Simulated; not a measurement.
## Energy of SnTe along an even scaling of the cell

System: SnTe (2 atoms in the cell).
Method: DFT, PBEsol, PAW with the program's default frozen-core files, scalar-relativistic; elastic constants from stresses of strained cells, no spin polarisation.

The 7 runs differ only in the geometry, by an even scaling of the cell at fixed fractional positions. The structure derives from an entry of the Crystallography Open Database.

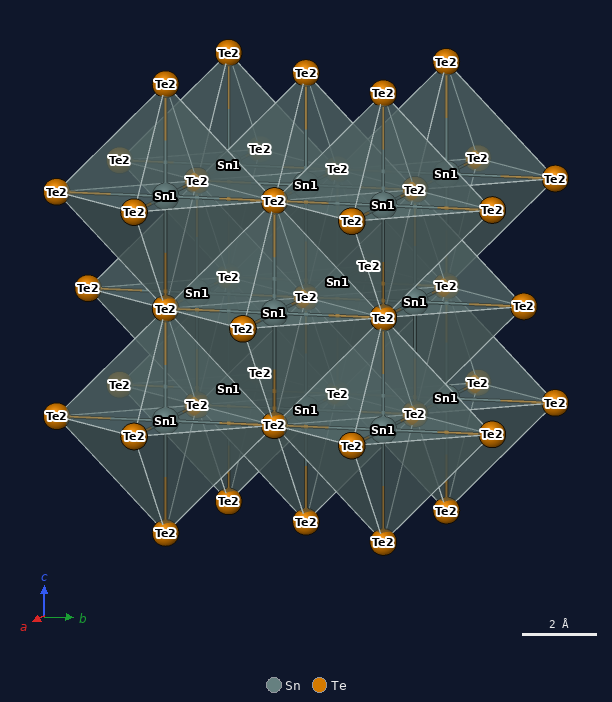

Figure 1. The structure of run 4 (polyhedral view of the cell 4 times as large as that of the calculation, set on its symmetry axes, seen slightly off an axis; polyhedra are completed across the faces of the cell; atoms are numbered from 1 in the order of the input).

**Input of run 4**
```yaml
crystal:
  lattice:
    - [0.0, 3.0701088423, 3.0701088423]
    - [3.0701088423, 0.0, 3.0701088423]
    - [3.0701088423, 3.0701088423, 0.0]
  atoms:
    - { symbol: Sn, position: [0.0, 0.0, 0.0] }
    - { symbol: Te, position: [0.5, 0.5, 0.5] }
kpoints:
  mp_grid: { grid: [14, 14, 14] }
scf:
  occupations: { method: fixed }
hamiltonian:
  xc: pbesol
  pseudopotentials: { kind: paw }
elastic:
  mode: relaxed_ion
  stencil: two_point
  amplitude: 0.005
```

Command:
```bash
dft run input.yaml --threads 1 --pin off --max-ram 3072MiB --backend cpu --events-out ev --progress --plain --runs-dir out
```

Run 3 differs from it as follows:
```diff
-    - [0.0, 3.0701088423, 3.0701088423]
-    - [3.0701088423, 0.0, 3.0701088423]
-    - [3.0701088423, 3.0701088423, 0.0]
+    - [0.0, 3.02683644332, 3.02683644332]
+    - [3.02683644332, 0.0, 3.02683644332]
+    - [3.02683644332, 3.02683644332, 0.0]
```

**Results, with one run withheld**

```tsv
run	volume per atom (Å³)	free energy per atom, from the lowest run given (meV)	pressure (GPa)
1	25.403	221.09	14.98
2	26.727	118.65	10.01
3	27.731	?	?
4	28.938	24.96	3.97
5	29.905	7.11	2.00
6	30.474	1.85	0.98
7	31.085	0.00	0.00
```

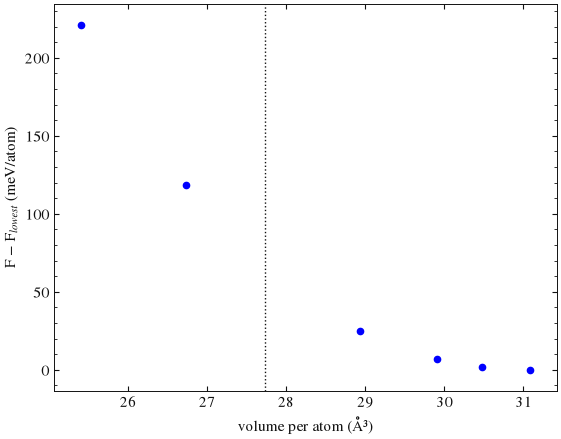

Figure 2. Free energy per atom of the runs given; the dotted line marks run 3.

What should run 3 give?

A cubic polynomial in V^(−2/3) (the Birch–Murnaghan form), fitted to the 6 runs given, misses them by under 0.01 meV per atom. With x = V^(−2/3) − 0.10685 Å⁻², it reads F = 33.232 + 11723 x + 1.0464e+06 x² + 2.1949e+06 x³ (meV per atom). At run 3 it gives 65.75 meV per atom, and the run itself gives 65.75. The slope of the fit gives a pressure −dF/dV of 6.97 GPa there, and the run prints 6.97 GPa. The fit has no minimum inside this range.

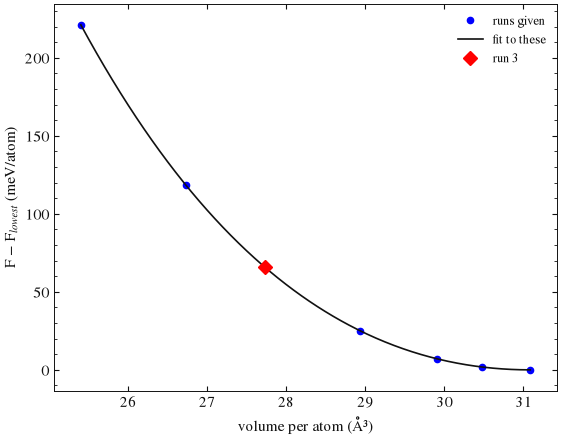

Figure 3. The fit and the withheld run.

**Output, shortened to warnings, some set-up lines, iterations and results (run 3)**
```
Basis set: ecut = 420 eV, 1067 PW (Γ), exchange–correlation on 60×60×60 points (8 copies of the dense FFT grid, shifted against one another)
Symmetry: 48 space group operations
k-points: 104 of 2744
Initial density: superposition of atomic densities (neutral atoms: chi_scale 0, normalization atom), corrected by the library's trained network
[...]
SCF iter   1: F=—  HF=-12851.720303 eV  |F-HF|=—  |Δ(HF+E_count)|=         —  Δρ=2.26e-3  dr2=1.53e-3  ethr=1.77e-3  ⟨swp⟩=4.8  Hψ=8374  notcnv=0  defer=190
SCF iter   2: F=—  HF=-12851.717800 eV  |F-HF|=—  |Δ(HF+E_count)|=   2.50e-3  Δρ=1.13e-3  dr2=3.08e-4  ethr=5.08e-6  ⟨swp⟩=2.1  Hψ=4109  notcnv=0  defer=204
SCF iter   3: F=—  HF=-12851.717800 eV  |F-HF|=—  |Δ(HF+E_count)|=   5.23e-7  Δρ=4.18e-4  dr2=8.09e-5  ethr=1.03e-6  ⟨swp⟩=2.0  Hψ=3749  notcnv=0  defer=203
SCF iter   4: F=—  HF=-12851.717742 eV  |F-HF|=—  |Δ(HF+E_count)|=   5.77e-5  Δρ=8.51e-5  dr2=3.52e-6  ethr=2.70e-7  ⟨swp⟩=2.0  Hψ=3070  notcnv=0  defer=152
SCF iter   5: F=—  HF=-12851.717738 eV  |F-HF|=—  |Δ(HF+E_count)|=   4.27e-6  Δρ=3.51e-5  dr2=1.04e-6  ethr=1.17e-8  ⟨swp⟩=2.0  Hψ=3536  notcnv=0  defer=1
[... 30 lines ...]
SCF iter   2: F=—  HF=-12851.717649 eV  |F-HF|=—  |Δ(HF+E_count)|=   2.23e-6  Δρ=2.14e-5  dr2=5.43e-9  ethr=7.40e-11  ⟨swp⟩=1.0  Hψ=8132  notcnv=0  defer=456
SCF iter   3: F=—  HF=-12851.717650 eV  |F-HF|=—  |Δ(HF+E_count)|=   6.90e-7  Δρ=6.23e-7  dr2=2.57e-10  ethr=1.81e-11  ⟨swp⟩=1.0  Hψ=8132  notcnv=0  defer=456
SCF iter   4: F=—  HF=-12851.717650 eV  |F-HF|=—  |Δ(HF+E_count)|=  1.78e-10  Δρ=7.87e-8  dr2=1.67e-12  ethr=8.56e-13 (applied; sched 1.00e-12)  ⟨swp⟩=2.8  Hψ=14185  notcnv=0 …
SCF iter   5: F=-12851.717650 eV  HF=-12851.717650 eV  |F-HF|=1.82e-12  |Δ(HF+E_count)|=  1.09e-11  Δρ=1.02e-8  dr2=4.43e-14  ethr=1.00e-12  ⟨swp⟩=5.8  Hψ=31801  notcnv=0
SCF 5 converged in 5 iterations: F = -12851.717650 eV  dr2 = 4.43e-14
SCF converged after 9 iterations
Free energy (F): -12851.717738 eV
Harris-Foulkes:  -12851.717738 eV  (|F-HF|=7.28e-12)
Internal energy: -12851.717738 eV  (E = F + TS)
E sigma→0 (E₀):  -12851.717738 eV
Fermi energy:    11.407072 eV
--- Per-component energies (eV) ---
  E_band       = -307.322590
  E_kinetic    = 370.434063
  E_local      = -1968.602440  (includes V_loc(G=0)·N_el)
  E_nonlocal   = -338.453298
  E_hartree    = 1282.101791
  E_xc         = -505.282118
  E_vxc        = -204.279096  (∫ρ·V_xc dr)
  E_paw        = -8647.223411  (= ΣΔE_a)
  E_vpaw       = -730.625235  (= ΣTr[D̂ρ^β])
  E_aug_tail   = -0.000178  (compensation charges beyond the density's cutoff)
  E_ewald      = -3045.351803
  E_core_change = 0.659655  (= ΣΔE_core)
  E_smearing   = -0.000000  (= −TS)
  E_closure    = 0.000000  (closes the sum)
  Σ components = -12851.717738   (vs F -12851.717738, Δ=0.00e0)
--- Forces (eV/Å), atoms counted from 1 ---
  atom   1  Sn    -0.00000000     0.00000000     0.00000000
  atom   2  Te     0.00000000    -0.00000000    -0.00000000
  max |Σ_I F_I| component: 2.33e-29 eV/Å
--- Stress (GPa, compression-positive) ---
        6.968371       0.000000      -0.000000
        0.000000       6.968371      -0.000000
       -0.000000      -0.000000       6.968371
  P = ⅓ Tr σ = 6.9684 GPa (69.684 kbar)
--- Elastic constants: 2 strain directions × 2 members + reference (group order 48) ---
  dense FFT box of the reference and of every strained cell: 30×30×30
  strains applied: 11, 23; error gains: componentwise 1.00 (the most a stress slope's error grows in a printed constant), spectral 1.73 (1 for all six strains in a standard setting)
  C = ∂σ_k/∂η_j (tension-positive GPa; Voigt order 11 22 33 23 13 12):
       215.981      6.921      6.921      0.000     -0.000     -0.000
         6.921    215.981      6.921     -0.000     -0.000     -0.000
         6.921      6.921    215.981     -0.000      0.000     -0.000
         0.000     -0.000     -0.000     16.665     -0.000     -0.000
        -0.000      0.000     -0.000      0.000     16.665     -0.000
        -0.000      0.000     -0.000      0.000      0.000     16.665
  reference stress σ⁰ (GPa):     -6.968     -6.968     -6.968      0.000      0.000     -0.000
  C* (energy form; C + prestress term) asymmetry max|C*_kj − C*_jk| = 2.665e-15 GPa — a small one proves nothing (zero by symmetry where the batch's group is 432, −43m or m−3m); a large one is finite-difference/SCF noise where every solve meets its electron count
  moduli (Voigt/Reuss/Hill, GPa): K = 76.61/76.61/76.61   G = 51.81/25.11/38.46   E = 98.84   ν = 0.285
  mechanically stable: yes (min eigenvalue of sym C = 16.67 GPa)
[...]
```

Time and hardware: 7 timed runs behind this (PBEsol elastic-constant; inputs of 2 atoms) needed 32 to 48 s of wall time each (median 35 s), on one thread of Intel Xeon 6975P-C (Granite Rapids). The hosts were shared, and the program was a development build.
